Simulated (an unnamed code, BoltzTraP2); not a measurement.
# Carriers in LiBr

Aim: where do the bands of LiBr have their extrema, how heavy are electrons and holes, and what Seebeck coefficient follows?

Method: DFT LDA, scalar-relativistic, plane waves, PAW, in the unnamed code.

### Step 1. Set-up

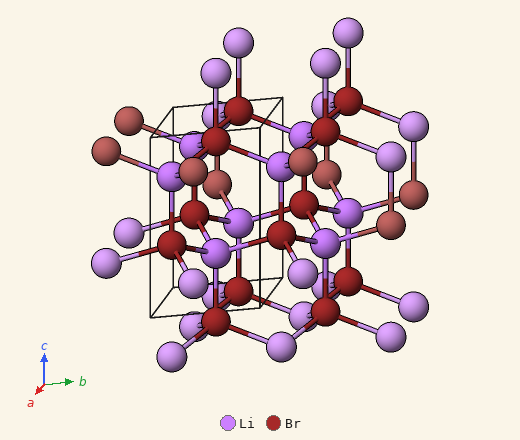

The starting structure, seen slightly off an axis (lithium purple, bromine red). 2×2×1 cells are drawn. Some periodic images of atoms are drawn too.

### Step 2. A first look on a coarse mesh

A cheap first run: it tells metal from semiconductor and sets the mesh and the occupations of what follows.

input.yaml reads:

```yaml
crystal:
  lattice:
    - [4.139871, 0.0, 0.0]
    - [-2.069935, 3.585233, 0.0]
    - [0.0, 0.0, 6.693291]
  atoms:
    - { symbol: Li, position: [0.666667, 0.333333, 0.876875] }
    - { symbol: Li, position: [0.333333, 0.666667, 0.376875] }
    - { symbol: Br, position: [0.666667, 0.333333, 0.498123] }
    - { symbol: Br, position: [0.333333, 0.666667, 0.998123] }
kpoints:
  mp_grid: { grid: [6, 6, 4] }
hamiltonian:
  xc: lda
scf:
  occupations: { method: gaussian, width: 0.1 }
output:
  forces: true
  stress: true
  eigenvalues: true
```

Command:

```bash
$ dft run input.yaml --threads 2 --pin off --max-ram 5120MiB --backend cpu --events-out ev --progress --plain --runs-dir out
```

Numbers of over 12 decimals in the logs are rounded to 6 here.

What it wrote:

```text
Warning: the atoms were moved onto the symmetric positions of the space group found under crystal.symmetry.tolerance 1.0e-5 (fractional; no operation is sought that the atoms, as they stand in a round, miss by more than twice it, and no atom is moved by as much as it), and the run uses the moved positions. Before a round's move an operation carried an atom to 4.14e-6 Å from where it should land, the largest such dist [...]
Engine: dft, aarch64-unknown-linux-gnu
Pseudopotentials: kind: paw
Pseudopotential: Li, paw, valence charge 3, recommended cutoff 420 eV (normal), Li.paw
Pseudopotential: Br, paw, valence charge 7, recommended cutoff 420 eV (normal), Br.paw
Functional definition: SPW92
  exchange = slater_x
  correlation = pw_c
Crystal: 4 atoms, lattice volume = 99.345 Å³
Basis set: ecut = 420 eV, 1943 PW (Γ)
Bands: 14, of which v1, the nominal top of the filled ones, is band 10 counted from 1 (9 counted from 0)
Symmetry: 12 space group operations
Space group: P63mc (ITA 186), of the structure as read, at distance tolerance 4.6e-5 Å
k-points: 21 of 144 (time reversal used)
Non-local potential: Li, projectors of the file, l = 0: 3, l = 1: 2, l = 2: 1
Non-local potential: Br, projectors of the file, l = 0: 2, l = 1: 2, l = 2: 2
PAW form: soft (Blöchl's): semilocal exchange-correlation on the pseudo side does not see the compensation charge
PAW frozen core: Br, regenerated for the run's functional, and the local potential with it (the file was generated under x = pbe(κ = 0.804, μ = 0.219515), c = pbe(β = 0.066725))
PAW one-centre angular grid: Li, 110 points (default); XC on 64 Gauss nodes
PAW one-centre angular grid: Br, 110 points (default); XC on 64 Gauss nodes
Initial density: superposition of atomic densities (neutral atoms: chi_scale 0, normalization atom), corrected by the library's trained network
Initial wavefunctions: pseudopotential atomic-orbital guess
Functional: x = slater, c = lda
SCF iter   1: F=—  HF=-5797.204371 eV  |F-HF|=—  |Δ(HF+E_count)|=         —  Δρ=4.46e-3  dr2=9.19e-3  ethr=1.77e-3  ⟨swp⟩=5.5  Hψ=1657  notcnv=0
preconditioner: auto → Resta (q_TF=auto, 2.089 Å⁻¹)  ε∞=2.7  [insulator: Δε(μ)=4.632 eV  Ē_g=11.405 eV  σ=0.100 eV  W_gap=1.00  n_scr=22 (ndim 8)  ℏωp=14.9 eV  f_vac=0.035  D(μ)=0.00/eV (n_scr^D=0)  ε∞_Penn≈2.7]
SCF iter   2: F=—  HF=-5797.195862 eV  |F-HF|=—  |Δ(HF+E_count)|=   8.51e-3  Δρ=2.22e-3  dr2=2.99e-3  ethr=4.60e-5  ⟨swp⟩=2.1  Hψ=623  notcnv=0
SCF iter   3: F=—  HF=-5797.194064 eV  |F-HF|=—  |Δ(HF+E_count)|=   1.80e-3  Δρ=3.55e-4  dr2=1.14e-4  ethr=1.49e-5  ⟨swp⟩=2.0  Hψ=336  notcnv=0
SCF iter   4: F=—  HF=-5797.194086 eV  |F-HF|=—  |Δ(HF+E_count)|=   2.18e-5  Δρ=6.21e-5  dr2=7.41e-6  ethr=5.70e-7  ⟨swp⟩=1.7  Hψ=370  notcnv=0
SCF iter   5: F=—  HF=-5797.194089 eV  |F-HF|=—  |Δ(HF+E_count)|=   3.85e-6  Δρ=1.64e-5  dr2=2.53e-7  ethr=3.70e-8  ⟨swp⟩=2.1  Hψ=419  notcnv=0
SCF iter   6: F=-5797.194090 eV  HF=-5797.194090 eV  |F-HF|=3.53e-9  |Δ(HF+E_count)|=   3.32e-7  Δρ=2.43e-6  dr2=6.67e-9  ethr=5.00e-10  ⟨swp⟩=6.8  Hψ=1494  notcnv=0
SCF 1 converged in 6 iterations: F = -5797.194090 eV  dr2 = 6.67e-9
  greatest PAW one-centre occupation: 1.000 electrons in one spin orbital (limit 2), on the Li atom at site 1 (counted from 0), in its partial waves of l = 0
SCF converged after 6 iterations
Free energy (F): -5797.194090 eV
Harris-Foulkes:  -5797.194090 eV  (|F-HF|=3.53e-9)
Internal energy: -5797.194090 eV  (E = F + TS)
E sigma→0 (E₀):  -5797.194090 eV
Fermi energy:    2.332935 eV
--- Per-component energies (eV) ---
  E_band       = -233.250834
  E_kinetic    = 312.306396
  E_local      = -754.858771  (includes V_loc(G=0)·N_el)
  E_nonlocal   = 77.707419
  E_hartree    = 208.676732
  E_xc         = -544.695320
  E_vxc        = -238.611963  (∫ρ·V_xc dr)
  E_paw        = -4358.317285  (= ΣΔE_a)
  E_vpaw       = -47.147776  (= ΣTr[D̂ρ^β])
  E_aug_tail   = 0.000038  (compensation charges beyond the density's cutoff)
  E_ewald      = -738.426321
  E_core_change = 0.413023  (= ΣΔE_core)
  E_smearing   = -0.000000  (= −TS)
  E_closure    = 0.000000  (closes the sum)
  Σ components = -5797.194090   (vs F -5797.194090, Δ=0.00e0)
--- Forces (eV/Å), atoms counted from 1 ---
  atom   1  Li     0.00000000    -0.00000000    -0.00339958
  atom   2  Li     0.00000000     0.00000000    -0.00339958
  atom   3  Br    -0.00000000     0.00000000     0.00339217
  atom   4  Br    -0.00000000    -0.00000000     0.00339217
  max |Σ_I F_I| component: 1.48e-5 eV/Å
--- Stress (GPa, compression-positive) ---
       -1.554992      -0.000000       0.000000
       -0.000000      -1.554992       0.000000
        0.000000       0.000000      -1.694031
  P = ⅓ Tr σ = -1.6013 GPa (-16.013 kbar)
--- Band table (eV; the first three rows and the last of 21) ---
  k-point 0: bands = [... 6 lower, -0.3800, -0.0251, -0.0251, 0.0167, 4.6492, 6.6802, 8.4543, 8.4543]
  k-point 1: bands = [... 6 lower, -0.3304, -0.3304, -0.0795, -0.0795, 5.1243, 6.5429, 8.4861, 8.4861]
  k-point 2: bands = [... 6 lower, -0.2073, -0.2073, -0.2073, -0.2073, 5.9990, 5.9990, 8.7039, 8.7039]
  k-point 20: bands = [... 6 lower, -1.5149, -1.5149, -0.4495, -0.4495, 7.2574, 7.2574, 7.7130, 7.7130]
```

Run time: 1.2 s. Hardware: 2 threads of Arm Neoverse V2, shared host; peak memory 0.32 GiB; 2.1 s of CPU time.

Numbers from this step:

```
free energy                         : -5797.1941 eV
pressure                            : -1.601 GPa
energy per atom                     : -1449.2985 eV
volume per atom                     : 24.84 Å³
VBM k                               : 0, 0, 0
CBM k                               : 0, 0, 0
gap on the ground-state mesh        : 4.632 eV
direct gap on the ground-state mesh : 4.632 eV
```

The cell starts stretched (-1.6 GPa), and the mesh shows a gap of 4.63 eV.

### Step 3. Relaxing the structure

Band edges move by tens of meV for each per cent of volume, so cell and ions are relaxed before anything is read from the bands.

Changes to input.yaml since step 2:

```diff
@@ -15,3 +15,3 @@
 scf:
-  occupations: { method: gaussian, width: 0.1 }
+  occupations: { method: gaussian, width: 0.02 }
 output:
@@ -20 +20,6 @@
   eigenvalues: true
+relax:
+  adjacent_minimum: "off"
+  f_tol: 0.005
+  max_steps: 80
+  cell: { stress_tol: 0.05 }
```

What it wrote:

```text
[...]
Crystal: 4 atoms, lattice volume = 99.345 Å³
Basis set: ecut = 420 eV, 1943 PW (Γ)
Bands: 14, of which v1, the nominal top of the filled ones, is band 10 counted from 1 (9 counted from 0)
Symmetry: 12 space group operations
[...]
k-points: 21 of 144 (time reversal used)
[...]
SCF iter   1: F=—  HF=-5797.204354 eV  |F-HF|=—  |Δ(HF+E_count)|=         —  Δρ=4.46e-3  dr2=9.19e-3  ethr=1.77e-3  ⟨swp⟩=6.0  Hψ=1794  notcnv=0
[...]
SCF iter   6: F=-5797.194090 eV  HF=-5797.194090 eV  |F-HF|=5.83e-9  |Δ(HF+E_count)|=   3.49e-7  Δρ=2.65e-6  dr2=1.20e-8  ethr=5.00e-10  ⟨swp⟩=6.0  Hψ=1449  notcnv=0
SCF 1 converged in 6 iterations: F = -5797.194090 eV  dr2 = 1.20e-8
[...]
relax step   1: F+E_penalty+E_count = -5797.19408977 eV  Δ(F+E_penalty+E_count) = +0.000e0 eV  max|allowed force component| = 3.396e-3 eV/Å  Δτ_max = 0.0000 Å  P = -1.601 GPa  Ω = 99.345 Å³  (6 SCF iters, dr2 threshold 1.00e-7 eV, accepted)
Crystal: 4 atoms, lattice volume = 93.886 Å³
Basis set: ecut = 420 eV, 1809 PW (Γ)
[...]
iter 1 solved again at ethr=1.63e-5 eV; its pass at ethr=3.10e-3 eV (dr2=3.26e-3 eV) is discarded
[...]
SCF iter   5: F=-5797.231670 eV  HF=-5797.231670 eV  |F-HF|=2.08e-9  |Δ(HF+E_count)|=   8.19e-7  Δρ=5.64e-6  dr2=2.78e-8  ethr=2.00e-9  ⟨swp⟩=7.0  Hψ=1515  notcnv=0
SCF 2 converged in 5 iterations: F = -5797.231670 eV  dr2 = 2.78e-8
relax step   2: F+E_penalty+E_count = -5797.23166987 eV  Δ(F+E_penalty+E_count) = -3.758e-2 eV  max|allowed force component| = 7.451e-4 eV/Å  Δτ_max = 0.0014 Å  P = -0.498 GPa  Ω = 93.886 Å³  energy of the carried Pulay correction = +6.681e-4 eV  (5 SCF iters, dr2 threshold 4.00e-7 eV, accepted)
Crystal: 4 atoms, lattice volume = 91.604 Å³
Basis set: ecut = 420 eV, 1785 PW (Γ)
[...]
SCF iter   4: F=-5797.235104 eV  HF=-5797.235104 eV  |F-HF|=9.67e-8  |Δ(HF+E_count)|=   1.01e-6  Δρ=1.05e-5  dr2=1.15e-7  ethr=2.00e-9  ⟨swp⟩=7.0  Hψ=1534  notcnv=0
SCF 3 converged in 4 iterations: F = -5797.235104 eV  dr2 = 1.15e-7
relax step   3: F+E_penalty+E_count = -5797.23510448 eV  Δ(F+E_penalty+E_count) = -3.435e-3 eV  max|allowed force component| = 2.648e-3 eV/Å  Δτ_max = 0.0017 Å  P = +0.077 GPa  Ω = 91.604 Å³  energy of the carried Pulay correction = +9.586e-4 eV  (4 SCF iters, dr2 threshold 4.00e-7 eV, accepted)
[...]
relax step   4: F+E_penalty+E_count = -5797.23514465 eV  Δ(F+E_penalty+E_count) = -4.017e-5 eV  max|allowed force component| = 9.670e-4 eV/Å  Δτ_max = 0.0007 Å  P = -0.001 GPa  Ω = 91.895 Å³  energy of the carried Pulay correction = +9.213e-4 eV  (4 SCF iters, dr2 threshold 1.75e-8 eV, accepted)
[...]
SCF iter   4: F=-5797.234157 eV  HF=-5797.234157 eV  |F-HF|=8.19e-12  |Δ(HF+E_count)|=  6.55e-11  Δρ=2.11e-7  dr2=3.14e-11  ethr=1.00e-12  ⟨swp⟩=5.9  Hψ=1321  notcnv=0
SCF 5 converged in 4 iterations: F = -5797.234157 eV  dr2 = 3.14e-11
relax step   5: F+E_penalty+E_count = -5797.23415708 eV  Δ(F+E_penalty+E_count) = +9.876e-4 eV  max|allowed force component| = 9.725e-4 eV/Å  Δτ_max = 0.0000 Å  P = +0.001 GPa  Ω = 91.895 Å³  stress off target by 1.62e-2 GPa  SCF on the basis re-selected at this cell (its energy is not comparable with the rows above)  (4 SCF iters)
basis re-selected at this cell: Δ(F+E_penalty+E_count) = +9.876e-4 eV, ΔP = +0.002 GPa vs the last step (what re-selecting the basis moved, of the pressure what is left beyond the Pulay correction that the steps carried, after the strain that the cell walked since its last selection, with what the two solves' SCF thresholds leave and, on support functions, any second-order correction that the steps lacked; it is no m [...]
SCF converged after 4 iterations
Free energy (F): -5797.234157 eV
[...]
Internal energy: -5797.234157 eV  (E = F + TS)
E sigma→0 (E₀):  -5797.234157 eV
Fermi energy:    3.017279 eV
[...]
--- Forces (eV/Å), atoms counted from 1 ---
  atom   1  Li     0.00000000    -0.00000000     0.00097240
  atom   2  Li    -0.00000000     0.00000000     0.00097240
  atom   3  Br    -0.00000000     0.00000000    -0.00097263
  atom   4  Br     0.00000000    -0.00000000    -0.00097263
  max |Σ_I F_I| component: 4.49e-7 eV/Å
--- Stress (GPa, compression-positive) ---
        0.010331       0.000000       0.000000
        0.000000       0.010331      -0.000000
        0.000000      -0.000000      -0.016172
  P = ⅓ Tr σ = 0.0015 GPa (0.015 kbar)
--- Band table (eV; the first three rows and the last of 21) ---
  k-point 0: bands = [... 6 lower, 0.1161, 0.5325, 0.5325, 0.6058, 5.4288, 7.4285, 9.0529, 9.0529]
  k-point 1: bands = [... 6 lower, 0.1740, 0.1740, 0.4683, 0.4683, 5.9301, 7.3064, 9.0827, 9.0827]
  k-point 2: bands = [... 6 lower, 0.3180, 0.3180, 0.3180, 0.3180, 6.8069, 6.8069, 9.3174, 9.3174]
  k-point 20: bands = [... 6 lower, -1.1664, -1.1664, 0.0717, 0.0717, 7.9287, 7.9287, 8.3995, 8.3995]
--- Relaxed structure (4 steps of the walk, 4 accepted, 1 SCFs on fresh bases) ---
  F+E_penalty+E_count = -5797.23415708 eV   max|allowed force component| = 9.725e-4 eV/Å   (the final SCF, on the basis selected at the relaxed cell)
  cell:  # Å, volume = 91.8946 Å³
    - [4.042575, -2.818906808785506e-7, -4.0929811853212536e-18]
    - [-2.021287, 3.500973, 2.0464904086420662e-18]
    - [-6.617480560849867e-18, 0, 6.492967]
  atoms:
    - { symbol: Li, position: [0.666667, 0.333333, 0.877446] }
    - { symbol: Li, position: [0.333333, 0.666667, 0.377446] }
    - { symbol: Br, position: [0.666667, 0.333333, 0.497552] }
    - { symbol: Br, position: [0.333333, 0.666667, 0.997552] }
```

Elapsed: 6.3 s, on 2 threads; peak memory 0.35 GiB.

The steps of the relaxation:

| step | energy less that of the first step (eV) | largest force component (eV/Å) | pressure (GPa) | volume (Å³) |
| --- | --- | --- | --- | --- |
| 1 | 0.0000 | 0.0034 | -1.60 | 99.34 |
| 2 | -0.0376 | 0.0007 | -0.50 | 93.89 |
| 3 | -0.0410 | 0.0026 | 0.08 | 91.60 |
| 4 | -0.0411 | 0.0010 | 0.00 | 91.89 |
| 5* | -0.0401 | 0.0010 | 0.00 | 91.89 |

Relaxation steps marked * repeat the geometry before them on a plane-wave basis chosen anew for their cell, so energy and pressure can jump there.

Forces are held to the 12 operations that the run works with; a distortion that breaks them can't arise in this run.

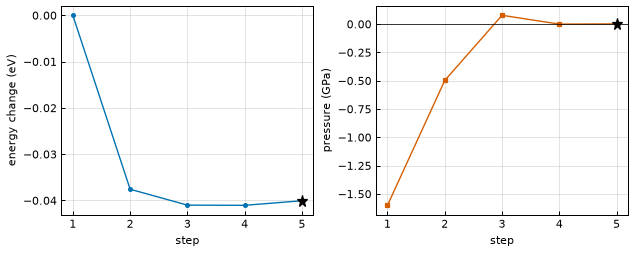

Energy and pressure along the relaxation. Stars mark steps on a basis chosen anew.

| conventional cell, symmetrised | before | after | change |
| --- | --- | --- | --- |
| a (Å) | 4.140 | 4.043 | -2.4 % |
| b (Å) | 4.140 | 4.043 | -2.4 % |
| c (Å) | 6.693 | 6.493 | -3.0 % |
| volume (Å³/atom) | 24.84 | 22.97 | -7.5 % |

Final coordinates:

```xyz
4
Lattice="4.0426 0.0000 0.0000 -2.0213 3.5010 0.0000 0.0000 0.0000 6.4930" Properties=species:S:1:pos:R:3 pbc="T T T"
Li    2.0213    1.1670    5.6972
Li    0.0000    2.3340    2.4507
Br    2.0213    1.1670    3.2306
Br    0.0000    2.3340    6.4771
```

This step gave:

| Quantity | Value |
| --- | --- |
| free energy | -5797.2342 eV |
| pressure | 0.001497 GPa |
| energy per atom | -1449.3085 eV |
| volume per atom | 22.97 Å³ |
| gap on the ground-state mesh | 4.823 eV |
| direct gap on the ground-state mesh | 4.823 eV |

The relaxation ends with a largest force component of 9.7e-4 eV/Å and a pressure of 0.00 GPa.

### Step 4. Tighter thresholds

The runs that follow take small differences, which need a base closer to rest than an ordinary relaxation gives.

input.yaml reads:

```yaml
crystal:
  lattice:
    - [4.0425753432, -2.819e-07, 0.0]
    - [-2.0212874275, 3.5009730849, 0.0]
    - [0.0, 0.0, 6.4929671756]
  atoms:
    - { symbol: Li, position: [0.6666666667, 0.3333333333, 0.8774457749] }
    - { symbol: Li, position: [0.3333333333, 0.6666666667, 0.3774457749] }
    - { symbol: Br, position: [0.6666666667, 0.3333333333, 0.4975522251] }
    - { symbol: Br, position: [0.3333333333, 0.6666666667, 0.9975522251] }
kpoints:
  mp_grid: { grid: [6, 6, 4] }
hamiltonian:
  xc: lda
scf:
  occupations: { method: fixed }
output:
  forces: true
  stress: true
  eigenvalues: true
relax:
  adjacent_minimum: "off"
  f_tol: 0.001
  max_steps: 60
  cell: { stress_tol: 0.01 }
```

What it wrote:

```text
[...]
Crystal: 4 atoms, lattice volume = 91.895 Å³
Basis set: ecut = 420 eV, 1785 PW (Γ)
Bands: 14, of which v1, the nominal top of the filled ones, is band 10 counted from 1 (9 counted from 0)
Symmetry: 12 space group operations
[...]
k-points: 21 of 144 (time reversal used)
[...]
--- Relaxed structure (3 steps of the walk, 3 accepted, 1 SCFs on fresh bases) ---
[...]
cell:  # Å, volume = 91.8996 Å³
    - [4.045909, -2.8211364169924153e-7, 0]
    - [-2.022954, 3.503860, 0]
    - [0, 0, 6.482625]
  atoms:
    - { symbol: Li, position: [0.666667, 0.333333, 0.877764] }
    - { symbol: Li, position: [0.333333, 0.666667, 0.377764] }
    - { symbol: Br, position: [0.666667, 0.333333, 0.497234] }
    - { symbol: Br, position: [0.333333, 0.666667, 0.997234] }
[key lines of the parts left out:]
SCF converged after 4 iterations
Free energy (F): -5797.234176 eV
Fermi energy:    0.613536 eV
P = ⅓ Tr σ = -0.0003 GPa (-0.003 kbar)
```

Wall time 5.2 s (2 threads); peak memory 0.34 GiB; 9.6 s of CPU time.

The steps of the relaxation:

| step | energy less that of the first step (eV) | largest force component (eV/Å) | pressure (GPa) | volume (Å³) |
| --- | --- | --- | --- | --- |
| 1 | 0.0000 | 0.0010 | 0.00 | 91.89 |
| 2 | 0.0000 | 0.0009 | 0.00 | 91.90 |
| 3 | 0.0000 | 0.0002 | 0.00 | 91.90 |
| 4* | 0.0000 | 0.0002 | 0.00 | 91.90 |

Relaxation steps marked * repeat the geometry before them on a plane-wave basis chosen anew for their cell, so energy and pressure can jump there.

The run keeps the 12 symmetry operations that it works with, so distortions that break them were not tested.

| conventional cell, symmetrised | before | after | change |
| --- | --- | --- | --- |
| a (Å) | 4.043 | 4.046 | +0.1 % |
| b (Å) | 4.043 | 4.046 | +0.1 % |
| c (Å) | 6.493 | 6.483 | -0.2 % |
| volume (Å³/atom) | 22.97 | 22.97 | +0.0 % |

Numbers from this step:

```
pressure                            : -3.25e-4 GPa
gap on the ground-state mesh        : 4.815 eV
direct gap on the ground-state mesh : 4.815 eV
```

The cell grew by 0.0 % in volume.

[end of part 1 of 3]

[Launcher and loader lines and one remark on files are left out of these logs.]

[Logs are printed without paths, hosts, clocks, repeated set-up lines and the standing remarks that a program may print on its own settings, such as how far it seeks lower states.]

[Hosts, paths, dates, database ids (printed as entryN), source tags and the programs' standing remarks are cut or masked in the printed files.]
